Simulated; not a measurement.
# BGeH3 (triplet): PBE, r2SCAN, PBE0, B3LYP, wB97M-V over vertical spin and charge gaps, cc-pVTZ

Aim: run BGeH3 (triplet) with these functionals over vertical spin and charge gaps, and hold them against the top wave-function level at the same points.

The runs use an electronic-structure code, Gaussian basis; cc-pVTZ, all electrons in the functionals.

To be run: PBE, r2SCAN, PBE0, B3LYP, wB97M-V, at charge 0, triplet; charge 0, singlet; charge 0, quintet; charge 1, doublet; charge 1, quartet.

7 further runs of the same task are left out: 1 for a known fault of the program, 6 set aside as unsound or not needed.

## 1. The system

The geometry is a PBE0/def2-TZVP stationary point (not a proven minimum). No spin-orbit coupling is included. The filled d shell of Ge may be among the frozen orbitals whatever the setting's name suggests; the logs give the count.

5 atoms, charge 0, spin multiplicity 3.

Atoms are counted from 1 here; the program's logs count them from 0.

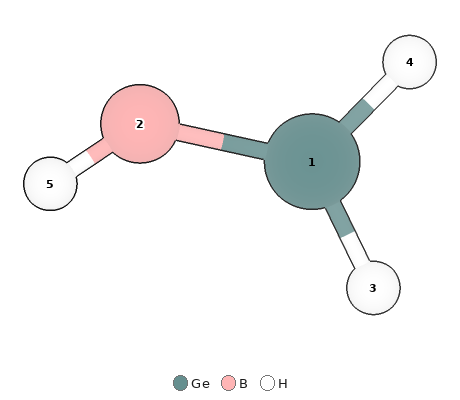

The geometry (germanium teal, boron pink, hydrogen white); atoms are numbered from 1 in the order of the file.

No dispersion term is added; wB97M-V holds VV10 nonlocal correlation. B3LYP takes the VWN-RPA correlation.

The geometry shown and the zero of energy belong to the point charge 0, triplet. The yardstick, UCCSDT(Q), and other wave-function levels (R restricted, U unrestricted, valence and pair active spaces) come from earlier runs.

## 2. PBE, charge 0, triplet

in.yaml reads:

```yaml
crystal:
  periodic: [false, false, false]
  atoms:
    - {symbol: Ge, position_ang: [0.000000, 0.015295, 0.254755]}
    - {symbol: B, position_ang: [0.000000, -0.169422, -1.683611]}
    - {symbol: H, position_ang: [0.000000, 1.310352, 1.093730]}
    - {symbol: H, position_ang: [0.000000, -1.198297, 1.192594]}
    - {symbol: H, position_ang: [0.000000, 0.602851, -2.587791]}
basis:
  gaussian: {orbitals: cc-pVTZ}
magnetization: {spin_polarized: true, initial_magnetization: 2}
hamiltonian: {xc: {name: PBE}}
output: {orbitals: {seedname: orbitals}}
```

Started as:

```bash
$ dft run in.yaml --threads 2 --pin off --events-out ev --progress --plain --max-ram 24576MiB --backend cuda --devices 0, --max-vram 18GiB
```

Log, shortened:

```text
Functional definition: PBE
  name "PBE"
  cite "Perdew, Burke & Ernzerhof, Phys. Rev. Lett. 77, 3865 (1996) doi:10.1103/PhysRevLett.77.3865"
  parent pbe
[...]
749 factors; their error is unknown
[...]
mean field -57230.98512430 eV, -2103.1999107629 hartree, gradient 1.1e-5 eV, S^2 2.004324; 0 other end points of the search recorded, 0 dependent functions left out
reference -57230.98516175 eV, -2103.1999121393 hartree; 21, 19 occupied and 94, 96 virtual orbitals, 749 factors
Total energy: -57230.98516175 eV, -2103.1999121393 hartree
```

Run time: 4.2 s. Hardware: 1 × H100 (card shared with other runs) with 2 threads of AMD EPYC 7R13, shared host; peak host memory 0.77 GiB.

From the report: ⟨S²⟩ of the determinant 2.004 (pure triplet: 2.00).

## 3. PBE, charge 0, singlet

in.yaml, as its differences from that of step 2:

```diff
@@ -10,3 +10,3 @@
   gaussian: {orbitals: cc-pVTZ}
-magnetization: {spin_polarized: true, initial_magnetization: 2}
+magnetization: {spin_polarized: true, initial_magnetization: 0}
 hamiltonian: {xc: {name: PBE}}
```

Started as:

```bash
$ dft run in.yaml --threads 1 --pin off --events-out ev --progress --plain --max-ram 4096MiB --backend cpu
```

Log, shortened:

```text
Functional definition: PBE
  name "PBE"
  cite "Perdew, Burke & Ernzerhof, Phys. Rev. Lett. 77, 3865 (1996) doi:10.1103/PhysRevLett.77.3865"
  parent pbe
[...]
749 factors; their error is unknown
[...]
mean field -57230.94237710 eV, -2103.1983398324 hartree, gradient 7.0e-6 eV, S^2 0.639664; 12 other end points of the search recorded, 0 dependent functions left out
reference -57230.94241298 eV, -2103.1983411508 hartree; 20, 20 occupied and 95, 95 virtual orbitals, 749 factors
Total energy: -57230.94241298 eV, -2103.1983411508 hartree
```

Run time: 14 s. Hardware: 1 thread of AMD EPYC 7R13, shared host; peak memory 0.25 GiB.

From the report: ⟨S²⟩ of the determinant 0.640 (pure singlet: 0.00). The determinant is far from a pure spin state, so its energy mixes those of several spin states (harmless only where they are near-degenerate, as at dissociation).

From charge 0, triplet: +0.043 eV.

## 4. PBE, charge 0, quintet

in.yaml, as its differences from that of step 3:

```diff
@@ -10,3 +10,3 @@
   gaussian: {orbitals: cc-pVTZ}
-magnetization: {spin_polarized: true, initial_magnetization: 0}
+magnetization: {spin_polarized: true, initial_magnetization: 4}
 hamiltonian: {xc: {name: PBE}}
```

Started as:

```bash
$ dft run in.yaml --threads 2 --pin off --events-out ev --progress --plain --max-ram 24576MiB --backend cuda --devices 0, --max-vram 18GiB
```

Log, shortened:

```text
Functional definition: PBE
  name "PBE"
  cite "Perdew, Burke & Ernzerhof, Phys. Rev. Lett. 77, 3865 (1996) doi:10.1103/PhysRevLett.77.3865"
  parent pbe
[...]
749 factors; their error is unknown
[...]
mean field -57225.65854016 eV, -2103.0041624064 hartree, gradient 2.7e-5 eV, S^2 6.004190; 7 other end points of the search recorded, 0 dependent functions left out
reference -57225.65858102 eV, -2103.0041639081 hartree; 22, 18 occupied and 93, 97 virtual orbitals, 749 factors
Total energy: -57225.65858102 eV, -2103.0041639081 hartree
```

Run time: 7 s. Hardware: 1 × H100 (card shared with other runs) with 2 threads of AMD EPYC 7R13, shared host; peak host memory 0.77 GiB.

From the report: ⟨S²⟩ of the determinant 6.004 (pure quintet: 6.00).

From charge 0, triplet: +5.327 eV.

## 5. PBE, charge 1, doublet

in.yaml, as its differences from that of step 4:

```diff
@@ -10,3 +10,4 @@
   gaussian: {orbitals: cc-pVTZ}
-magnetization: {spin_polarized: true, initial_magnetization: 4}
+total_charge: 1
+magnetization: {spin_polarized: true, initial_magnetization: 1}
 hamiltonian: {xc: {name: PBE}}
```

Same command.

Log, shortened:

```text
Functional definition: PBE
  name "PBE"
  cite "Perdew, Burke & Ernzerhof, Phys. Rev. Lett. 77, 3865 (1996) doi:10.1103/PhysRevLett.77.3865"
  parent pbe
[...]
749 factors; their error is unknown
[...]
mean field -57222.95691411 eV, -2102.9048794801 hartree, gradient 9.0e-6 eV, S^2 0.754502; 4 other end points of the search recorded, 0 dependent functions left out
reference -57222.95695458 eV, -2102.9048809676 hartree; 20, 19 occupied and 95, 96 virtual orbitals, 749 factors
Total energy: -57222.95695458 eV, -2102.9048809676 hartree
```

Run time: 3.9 s. Hardware: 1 × H100 (card shared with other runs) with 2 threads of AMD EPYC 7R13, shared host; peak host memory 0.77 GiB.

From the report: ⟨S²⟩ of the determinant 0.755 (pure doublet: 0.75).

From charge 0, triplet: +8.028 eV.

## 6. PBE, charge 1, quartet

in.yaml, as its differences from that of step 5:

```diff
@@ -11,3 +11,3 @@
 total_charge: 1
-magnetization: {spin_polarized: true, initial_magnetization: 1}
+magnetization: {spin_polarized: true, initial_magnetization: 3}
 hamiltonian: {xc: {name: PBE}}
```

Launched as before.

Log, shortened:

```text
Functional definition: PBE
  name "PBE"
  cite "Perdew, Burke & Ernzerhof, Phys. Rev. Lett. 77, 3865 (1996) doi:10.1103/PhysRevLett.77.3865"
  parent pbe
[...]
749 factors; their error is unknown
[...]
mean field -57219.74471416 eV, -2102.7868333092 hartree, gradient 2.8e-5 eV, S^2 3.752938; 3 other end points of the search recorded, 0 dependent functions left out
reference -57219.74475576 eV, -2102.7868348383 hartree; 21, 18 occupied and 94, 97 virtual orbitals, 749 factors
Total energy: -57219.74475576 eV, -2102.7868348383 hartree
```

Run time: 4.1 s. Hardware: 1 × H100 (card shared with other runs) with 2 threads of AMD EPYC 7R13, shared host; peak host memory 0.77 GiB.

From the report: ⟨S²⟩ of the determinant 3.753 (pure quartet: 3.75).

From charge 0, triplet: +11.240 eV.

## 7. r2SCAN, charge 0, triplet

in.yaml, as its differences from that of step 6:

```diff
@@ -10,5 +10,4 @@
   gaussian: {orbitals: cc-pVTZ}
-total_charge: 1
-magnetization: {spin_polarized: true, initial_magnetization: 3}
-hamiltonian: {xc: {name: PBE}}
-output: {orbitals: {seedname: orbitals}}
+magnetization: {spin_polarized: true, initial_magnetization: 2}
+hamiltonian: {xc: {name: r2SCAN}}
+output: {forces: true}
```

Same command.

Log:

```text
Functional definition: r2SCAN
  name "r2SCAN"
  cite "Furness, Kaplan, Ning, Perdew & Sun, J. Phys. Chem. Lett. 11, 8208 (2020) doi:10.1021/acs.jpclett.0c02405"
  cite "Furness, Kaplan, Ning, Perdew & Sun, J. Phys. Chem. Lett. 11, 9248 (2020) doi:10.1021/acs.jpclett.0c03077"
  parent r2scan
  parameter k0 = 0.174
  parameter k1 = 0.065
  parameter a1 = 4.9479
  exchange = r2scan_x(k0 = k0, k1 = k1, a1 = a1)
  correlation = r2scan_c
749 factors; their error is unknown
mean field evaluation 1: about -57238.1741 eV, gradient 1.9e1 eV
mean field evaluation 2: about -57236.4794 eV, gradient 2.4e1 eV
mean field evaluation 4: about -57240.2566 eV, gradient 8.6e-1 eV
mean field evaluation 8: about -57240.2554 eV, gradient 2.9e-2 eV
mean field evaluation 16: about -57240.2554 eV, gradient 2.8e-5 eV
mean field -57240.25543156 eV, -2103.5405882711 hartree, gradient 2.8e-5 eV, S^2 2.008668; 0 other end points of the search recorded, 0 dependent functions left out
the calculation of the forces begins
reference -57240.25544565 eV, -2103.5405887889 hartree; 21, 19 occupied and 94, 96 virtual orbitals, 749 factors
Total energy: -57240.25544565 eV, -2103.5405887889 hartree
Atom 0 at     0.000000     0.015295     0.254755 Å, force    -0.000000     0.011942     0.062248 eV/Å
Atom 1 at     0.000000    -0.169422    -1.683611 Å, force     0.000000    -0.021924    -0.041535 eV/Å
Atom 2 at     0.000000     1.310352     1.093730 Å, force     0.000000    -0.056551    -0.015407 eV/Å
Atom 3 at     0.000000    -1.198297     1.192594 Å, force    -0.000000     0.067496    -0.042467 eV/Å
Atom 4 at     0.000000     0.602851    -2.587791 Å, force    -0.000000    -0.000963     0.037160 eV/Å
Dipole moment:    -0.000000     0.080386     0.244450 e Å
```

Run time: 15 s. Hardware: 1 × H100 (card shared with other runs) with 2 threads of AMD EPYC 7R13, shared host; peak host memory 0.79 GiB.

From the report: ⟨S²⟩ of the determinant 2.009 (pure triplet: 2.00).

## 8. r2SCAN, charge 0, singlet

in.yaml, as its differences from that of step 7:

```diff
@@ -10,4 +10,3 @@
   gaussian: {orbitals: cc-pVTZ}
-magnetization: {spin_polarized: true, initial_magnetization: 2}
+magnetization: {spin_polarized: true, initial_magnetization: 0}
 hamiltonian: {xc: {name: r2SCAN}}
-output: {forces: true}
```

Started as:

```bash
$ dft run in.yaml --threads 1 --pin off --events-out ev --progress --plain --max-ram 4096MiB --backend cpu
```

Log, shortened:

```text
Functional definition: r2SCAN
  name "r2SCAN"
  cite "Furness, Kaplan, Ning, Perdew & Sun, J. Phys. Chem. Lett. 11, 8208 (2020) doi:10.1021/acs.jpclett.0c02405"
  cite "Furness, Kaplan, Ning, Perdew & Sun, J. Phys. Chem. Lett. 11, 9248 (2020) doi:10.1021/acs.jpclett.0c03077"
  parent r2scan
[...]
749 factors; their error is unknown
[...]
mean field -57240.13795013 eV, -2103.5362709081 hartree, gradient 3.0e-6 eV, S^2 1.013239; 6 other end points of the search recorded, 0 dependent functions left out
reference -57240.13796404 eV, -2103.5362714193 hartree; 20, 20 occupied and 95, 95 virtual orbitals, 749 factors
Total energy: -57240.13796404 eV, -2103.5362714193 hartree
```

Run time: 53 s. Hardware: 1 thread of AMD EPYC 7R13, shared host; peak memory 0.27 GiB.

From the report: ⟨S²⟩ of the determinant 1.013 (pure singlet: 0.00). The determinant is far from a pure spin state, so its energy mixes those of several spin states (harmless only where they are near-degenerate, as at dissociation).

From charge 0, triplet: +0.117 eV.

## 9. r2SCAN, charge 0, quintet

in.yaml, as its differences from that of step 8:

```diff
@@ -10,3 +10,4 @@
   gaussian: {orbitals: cc-pVTZ}
-magnetization: {spin_polarized: true, initial_magnetization: 0}
+magnetization: {spin_polarized: true, initial_magnetization: 4}
 hamiltonian: {xc: {name: r2SCAN}}
+output: {forces: true}
```

Started as:

```bash
$ dft run in.yaml --threads 2 --pin off --events-out ev --progress --plain --max-ram 24576MiB --backend cuda --devices 0, --max-vram 18GiB
```

Log:

```text
Functional definition: r2SCAN
  name "r2SCAN"
  cite "Furness, Kaplan, Ning, Perdew & Sun, J. Phys. Chem. Lett. 11, 8208 (2020) doi:10.1021/acs.jpclett.0c02405"
  cite "Furness, Kaplan, Ning, Perdew & Sun, J. Phys. Chem. Lett. 11, 9248 (2020) doi:10.1021/acs.jpclett.0c03077"
  parent r2scan
  parameter k0 = 0.174
  parameter k1 = 0.065
  parameter a1 = 4.9479
  exchange = r2scan_x(k0 = k0, k1 = k1, a1 = a1)
  correlation = r2scan_c
749 factors; their error is unknown
mean field evaluation 1: about -57230.8998 eV, gradient 2.2e1 eV
mean field evaluation 2: about -57208.3974 eV, gradient 4.9e1 eV
mean field evaluation 4: about -57234.5272 eV, gradient 6.4e0 eV
mean field evaluation 8: about -57234.9641 eV, gradient 1.6e-1 eV
mean field evaluation 16: about -57234.9578 eV, gradient 3.2e-3 eV
mean field evaluation 32: about -57233.7935 eV, gradient 6.7e0 eV
mean field -57234.95780123 eV, -2103.3459039475 hartree, gradient 5.8e-5 eV, S^2 6.008449; 3 other end points of the search recorded, 0 dependent functions left out
the calculation of the forces begins
reference -57234.95781569 eV, -2103.3459044788 hartree; 22, 18 occupied and 93, 97 virtual orbitals, 749 factors
Total energy: -57234.95781569 eV, -2103.3459044788 hartree
Atom 0 at     0.000000     0.015295     0.254755 Å, force     0.000000     1.677408     3.613301 eV/Å
Atom 1 at     0.000000    -0.169422    -1.683611 Å, force     0.000000    -2.443735    -2.695466 eV/Å
Atom 2 at     0.000000     1.310352     1.093730 Å, force    -0.000000     0.127662    -0.335188 eV/Å
Atom 3 at     0.000000    -1.198297     1.192594 Å, force    -0.000000    -0.565655    -0.648838 eV/Å
Atom 4 at     0.000000     0.602851    -2.587791 Å, force    -0.000000     1.204320     0.066192 eV/Å
Dipole moment:    -0.000000     0.073212     0.263715 e Å
```

Wall time 6.5 s (1 × H100 (card shared with other runs) with 2 threads of AMD EPYC 7R13, shared host); peak host memory 0.79 GiB.

From the report: ⟨S²⟩ of the determinant 6.008 (pure quintet: 6.00).

From charge 0, triplet: +5.298 eV.

## 10. r2SCAN, charge 1, doublet

in.yaml, as its differences from that of step 9:

```diff
@@ -10,3 +10,4 @@
   gaussian: {orbitals: cc-pVTZ}
-magnetization: {spin_polarized: true, initial_magnetization: 4}
+total_charge: 1
+magnetization: {spin_polarized: true, initial_magnetization: 1}
 hamiltonian: {xc: {name: r2SCAN}}
```

Same command.

Log:

```text
Functional definition: r2SCAN
  name "r2SCAN"
  cite "Furness, Kaplan, Ning, Perdew & Sun, J. Phys. Chem. Lett. 11, 8208 (2020) doi:10.1021/acs.jpclett.0c02405"
  cite "Furness, Kaplan, Ning, Perdew & Sun, J. Phys. Chem. Lett. 11, 9248 (2020) doi:10.1021/acs.jpclett.0c03077"
  parent r2scan
  parameter k0 = 0.174
  parameter k1 = 0.065
  parameter a1 = 4.9479
  exchange = r2scan_x(k0 = k0, k1 = k1, a1 = a1)
  correlation = r2scan_c
749 factors; their error is unknown
mean field evaluation 1: about -57230.8631 eV, gradient 1.4e1 eV
mean field evaluation 2: about -57231.3988 eV, gradient 9.6e0 eV
mean field evaluation 4: about -57232.0912 eV, gradient 8.7e-1 eV
mean field evaluation 8: about -57232.0877 eV, gradient 4.0e-2 eV
mean field evaluation 16: about -57232.0878 eV, gradient 1.9e-4 eV
mean field evaluation 32: about -57231.4579 eV, gradient 8.4e-1 eV
mean field -57232.08776530 eV, -2103.2404320722 hartree, gradient 2.0e-5 eV, S^2 0.759160; 4 other end points of the search recorded, 0 dependent functions left out
the calculation of the forces begins
reference -57232.08778015 eV, -2103.2404326181 hartree; 20, 19 occupied and 95, 96 virtual orbitals, 749 factors
Total energy: -57232.08778015 eV, -2103.2404326181 hartree
Atom 0 at     0.000000     0.015295     0.254755 Å, force    -0.000000    -1.275897     1.101253 eV/Å
Atom 1 at     0.000000    -0.169422    -1.683611 Å, force     0.000000     2.277758     0.560840 eV/Å
Atom 2 at     0.000000     1.310352     1.093730 Å, force    -0.000000    -0.001089    -0.722267 eV/Å
Atom 3 at     0.000000    -1.198297     1.192594 Å, force    -0.000000     0.119322    -0.261473 eV/Å
Atom 4 at     0.000000     0.602851    -2.587791 Å, force     0.000000    -1.120094    -0.678352 eV/Å
Dipole moment:    -0.000000    -0.067137    -0.489907 e Å
```

It took 4.5 s on 1 × H100 (card shared with other runs) with 2 threads of AMD EPYC 7R13, shared host; peak host memory 0.8 GiB.

From the report: ⟨S²⟩ of the determinant 0.759 (pure doublet: 0.75).

From charge 0, triplet: +8.168 eV.

## 11. r2SCAN, charge 1, quartet

in.yaml, as its differences from that of step 10:

```diff
@@ -11,3 +11,3 @@
 total_charge: 1
-magnetization: {spin_polarized: true, initial_magnetization: 1}
+magnetization: {spin_polarized: true, initial_magnetization: 3}
 hamiltonian: {xc: {name: r2SCAN}}
```

Same command.

Log:

```text
Functional definition: r2SCAN
  name "r2SCAN"
  cite "Furness, Kaplan, Ning, Perdew & Sun, J. Phys. Chem. Lett. 11, 8208 (2020) doi:10.1021/acs.jpclett.0c02405"
  cite "Furness, Kaplan, Ning, Perdew & Sun, J. Phys. Chem. Lett. 11, 9248 (2020) doi:10.1021/acs.jpclett.0c03077"
  parent r2scan
  parameter k0 = 0.174
  parameter k1 = 0.065
  parameter a1 = 4.9479
  exchange = r2scan_x(k0 = k0, k1 = k1, a1 = a1)
  correlation = r2scan_c
749 factors; their error is unknown
mean field evaluation 1: about -57222.8653 eV, gradient 2.6e1 eV
mean field evaluation 2: about -57191.1264 eV, gradient 5.4e1 eV
mean field evaluation 4: about -57228.3922 eV, gradient 7.6e0 eV
mean field evaluation 8: about -57228.9296 eV, gradient 1.2e-1 eV
mean field evaluation 16: about -57228.9223 eV, gradient 9.4e-4 eV
mean field evaluation 32: about -57228.8944 eV, gradient 1.2e0 eV
mean field -57228.92234518 eV, -2103.1241050287 hartree, gradient 2.3e-5 eV, S^2 3.756621; 3 other end points of the search recorded, 0 dependent functions left out
the calculation of the forces begins
reference -57228.92236025 eV, -2103.1241055822 hartree; 21, 18 occupied and 94, 97 virtual orbitals, 749 factors
Total energy: -57228.92236025 eV, -2103.1241055822 hartree
Atom 0 at     0.000000     0.015295     0.254755 Å, force    -0.000000     2.021339     1.880760 eV/Å
Atom 1 at     0.000000    -0.169422    -1.683611 Å, force    -0.000000    -2.482564    -0.745323 eV/Å
Atom 2 at     0.000000     1.310352     1.093730 Å, force     0.000000     0.100506    -0.444547 eV/Å
Atom 3 at     0.000000    -1.198297     1.192594 Å, force     0.000000    -0.982537    -0.555584 eV/Å
Atom 4 at     0.000000     0.602851    -2.587791 Å, force     0.000000     1.343255    -0.135307 eV/Å
Dipole moment:    -0.000000     0.024141    -0.205086 e Å
```

Run time: 3.9 s. Hardware: 1 × H100 (card shared with other runs) with 2 threads of AMD EPYC 7R13, shared host; peak host memory 0.79 GiB.

From the report: ⟨S²⟩ of the determinant 3.757 (pure quartet: 3.75).

From charge 0, triplet: +11.333 eV.

## 12. PBE0, charge 0, triplet

in.yaml, as its differences from that of step 11:

```diff
@@ -10,5 +10,4 @@
   gaussian: {orbitals: cc-pVTZ}
-total_charge: 1
-magnetization: {spin_polarized: true, initial_magnetization: 3}
-hamiltonian: {xc: {name: r2SCAN}}
-output: {forces: true}
+magnetization: {spin_polarized: true, initial_magnetization: 2}
+hamiltonian: {xc: {name: PBE0}}
+output: {forces: true, orbitals: {seedname: orbitals}}
```

Launched as before.

Log, shortened:

```text
Functional definition: PBE0
  name "PBE0"
  cite "Adamo & Barone, J. Chem. Phys. 110, 6158 (1999) doi:10.1063/1.478522"
  cite "Perdew, Burke & Ernzerhof, Phys. Rev. Lett. 77, 3865 (1996) doi:10.1103/PhysRevLett.77.3865"
  parent pbe
[...]
806 factors; their error is unknown
[...]
mean field -57232.73802145 eV, -2103.2643285453 hartree, gradient 5.1e-5 eV, S^2 2.005339; 0 other end points of the search recorded, 0 dependent functions left out
[...]
Atom 1 at     0.000000    -0.169422    -1.683611 Å, force     0.000000     0.007490    -0.011363 eV/Å
Atom 2 at     0.000000     1.310352     1.093730 Å, force     0.000000    -0.017760    -0.009485 eV/Å
Atom 3 at     0.000000    -1.198297     1.192594 Å, force     0.000000     0.017889    -0.015971 eV/Å
Atom 4 at     0.000000     0.602851    -2.587791 Å, force    -0.000000    -0.010547     0.013859 eV/Å
Dipole moment:    -0.000000     0.090695     0.259700 e Å
```

It took 18 s on 1 × H100 (card shared with other runs) with 2 threads of AMD EPYC 7R13, shared host; peak host memory 0.8 GiB.

From the report: ⟨S²⟩ of the determinant 2.005 (pure triplet: 2.00).

## 13. PBE0, charge 0, singlet

in.yaml, as its differences from that of step 12:

```diff
@@ -10,4 +10,4 @@
   gaussian: {orbitals: cc-pVTZ}
-magnetization: {spin_polarized: true, initial_magnetization: 2}
+magnetization: {spin_polarized: true, initial_magnetization: 0}
 hamiltonian: {xc: {name: PBE0}}
-output: {forces: true, orbitals: {seedname: orbitals}}
+output: {orbitals: {seedname: orbitals}}
```

Started as:

```bash
$ dft run in.yaml --threads 1 --pin off --events-out ev --progress --plain --max-ram 4096MiB --backend cpu
```

Log, shortened:

```text
Functional definition: PBE0
  name "PBE0"
  cite "Adamo & Barone, J. Chem. Phys. 110, 6158 (1999) doi:10.1063/1.478522"
  cite "Perdew, Burke & Ernzerhof, Phys. Rev. Lett. 77, 3865 (1996) doi:10.1103/PhysRevLett.77.3865"
  parent pbe
[...]
806 factors; their error is unknown
[...]
mean field -57232.57941211 eV, -2103.2584997592 hartree, gradient 9.7e-6 eV, S^2 1.001734; 6 other end points of the search recorded, 0 dependent functions left out
reference -57232.57943984 eV, -2103.2585007783 hartree; 20, 20 occupied and 95, 95 virtual orbitals, 806 factors
Total energy: -57232.57943984 eV, -2103.2585007783 hartree
```

It took 26 s on 1 thread of AMD EPYC 7R13, shared host; peak memory 0.38 GiB.

From the report: ⟨S²⟩ of the determinant 1.002 (pure singlet: 0.00). The determinant is far from a pure spin state, so its energy mixes those of several spin states (harmless only where they are near-degenerate, as at dissociation).

From charge 0, triplet: +0.159 eV.

[end of part 1 of 3]
